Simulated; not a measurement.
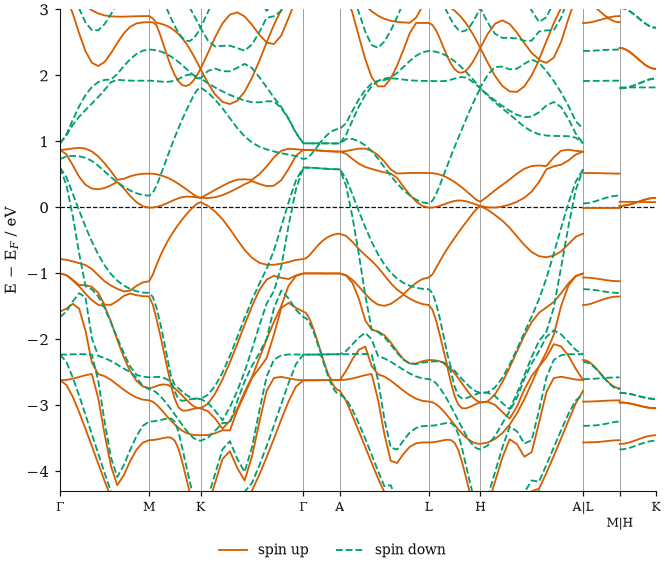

Band structure of VSe2, space group P-3m1, 3 atoms in the cell. DFT r2SCAN, scalar-relativistic, plane waves, PAW, spin-polarised, 18×18×8 k mesh, 500 eV cutoff, Gaussian smearing of 0.1 eV. Energies are counted from the Fermi level.

A metal: bands cross the Fermi level along this path. At Γ the nearest levels lie 0.78 eV below and 0.60 eV above the Fermi level.

The run may have settled in a state above the lowest, so this need not be the ground state.

The r2SCAN single point behind this (3 atoms in its input) needed 5.2 min of wall time on one thread of Intel Xeon 6975P-C (Granite Rapids), with a peak memory of 2.3 GiB. The host was shared, and the program was a development build.
